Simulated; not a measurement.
**Se (Im-3m): test of the smearing width**

How much does the smearing width move the energy of Se (Im-3m)? The task is a test of the smearing width, for Se (Im-3m).

All numbers are computed with an electronic-structure code, driven from Python. Level of theory: DFT PBEsol, plane waves, PAW.

## Step 1: Starting point

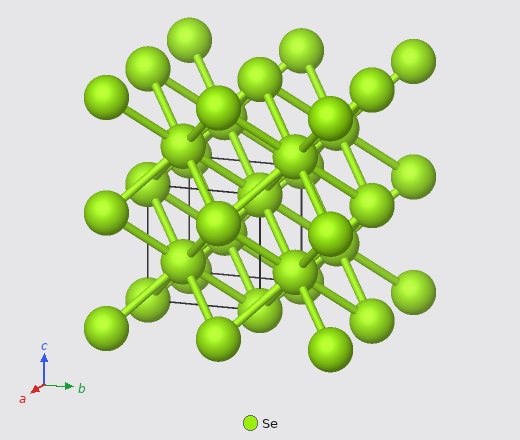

The starting structure, viewed slightly off an axis; selenium green. 2×2×2 cells are drawn. The cell is the conventional one. Atoms on cell faces are repeated.

The script holds or builds the structure itself.

## Step 2: Script

The input, smear_se.py:

```python
# -*- coding: utf-8 -*-
"""How the energy of Se depends on the smearing."""

import dft as az
import matplotlib.pyplot as plt

xtal = (
    az.Lattice.of((-1.4038, 1.4038, 1.4038), (1.4038, -1.4038, 1.4038), (1.4038, 1.4038, -1.4038))
    .atom("Se", (0.0, 0.0, 0.0))
)

setup = (
    xtal.calculation()
    .functional("pbesol")
    .kpoints(mesh=(13, 13, 13))
    .scf(tolerance=1e-08)
)

rows = []
for value in [0.25, 0.15, 0.1, 0.05, 0.025]:
    report = setup.occupations("gaussian", width=value).run().report
    rows.append((value, report["free_energy_ev"] / len(report["lattice"]["sites"]), report["n_iterations"], report["n_kpoints"]))

print("  width (eV)   F/atom (eV)    iterations      k-points")
for row in rows:
    print(f"{str(row[0]):>12s}  {row[1]:12.5f}  {row[2]:12d}  {row[3]:12d}")

# differences from the last row
for row in rows[:-1]:
    shift = 1000 * (row[1] - rows[-1][1])
    print(f"{row[0]}: {shift:+.2f} meV/atom" + ("  (within 2 meV)" if abs(shift) < 2 else ""))
plt.figure(figsize=(4.5, 3))
plt.plot([str(row[0]) for row in rows], [1000 * (row[1] - rows[-1][1]) for row in rows], "o-")
plt.xlabel("width (eV)")
plt.ylabel("F - F(last) (meV/atom)")
plt.tight_layout()
plt.savefig("smear.png", dpi=100)
```

## Step 3: The calls as engine input

The engine receives this input (first run):

```yaml
crystal:
  lattice:
    - [-1.4038, 1.4038, 1.4038]
    - [1.4038, -1.4038, 1.4038]
    - [1.4038, 1.4038, -1.4038]
  atoms:
    - { symbol: Se, position: [0.0, 0.0, 0.0] }
kpoints:
  mp_grid:
    grid: [13, 13, 13]
hamiltonian:
  xc: pbesol
scf:
  convergence:
    dr2_threshold: 1.0e-08
  occupations:
    method: gaussian
    width: 0.25
```

## Step 4: Launch

Launch:

```bash
python smear_se.py
```

Output:

```text
DeckWarning: basis.ecutwfc = 420 eV, auto-derived from the records' recommended cutoffs: set by Se (normal level)
  width (eV)   F/atom (eV)    iterations      k-points
        0.25   -5421.23841             7            84
        0.15   -5421.23406             7            84
         0.1   -5421.23247             7            84
        0.05   -5421.23110             7            84
       0.025   -5421.23060             7            84
0.25: -7.82 meV/atom
0.15: -3.47 meV/atom
0.1: -1.88 meV/atom  (within 2 meV)
0.05: -0.51 meV/atom  (within 2 meV)
```

(Warnings from the package without file and line.)

Run time: 5.7 s. Hardware: 1 thread of Arm Neoverse V1, shared host; peak memory 0.36 GiB.

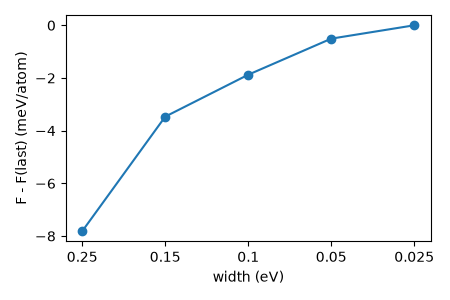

The script's own figure, smear.png.

## Step 5: What changed from run to run

The engine's inputs for some of the other runs:

Run 2, against run 1:

```diff
@@ -18 +18 @@
-    width: 0.25
+    width: 0.15
```

Run 3, against run 1:

```diff
@@ -18 +18 @@
-    width: 0.25
+    width: 0.1
```

Run 4, against run 1:

```diff
@@ -18 +18 @@
-    width: 0.25
+    width: 0.05
```

## Step 6: What each run gave

The 5 runs, in the order started:

```tsv
run	width (eV)	energy from run 5 (meV/atom)	the same at zero width (meV/atom)	SCF cycles	CPU time (s)
1	0.25	-7.82	-1.18	7	0.9
2	0.15	-3.47	-1.06	7	0.79
3	0.1	-1.88	-0.58	7	0.8
4	0.05	-0.51	-0.08	7	0.81
5	0.025	0.00	0.00	7	0.82
```

Energies are free energies F = E - TS of the smeared occupations. 

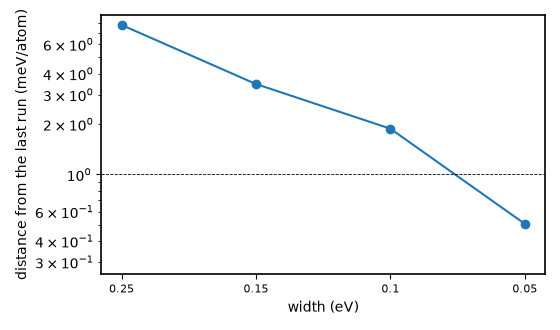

How far each run lies from the last one; the dashed line marks 1 meV/atom.

## Step 7: Summary of results

| quantity | value |
| --- | --- |
| runs compared | 5 |
| last run but one, from the last | -0.51 meV/atom |
| within 5 meV/atom of the last run from | 0.15 |

What this shows: Going from 0.025 to 0.25 eV changes F by -7.8 meV an atom. With this scheme F falls roughly as the square of the width; the report's estimate for zero width (energy_sigma0_ev) moves by only -1.2 meV. Notes:
- For a metal this k-point mesh is coarse: on a finer one energies can move by several to tens of meV an atom and pressures by half a GPa or more, differences at one mesh by less.
- The free energy holds a sizeable smearing term, which stands for no physical temperature.
- The narrowest width needs the finest mesh, so the last row is no converged reference.
- This isn't the structure that Se takes at ambient conditions.
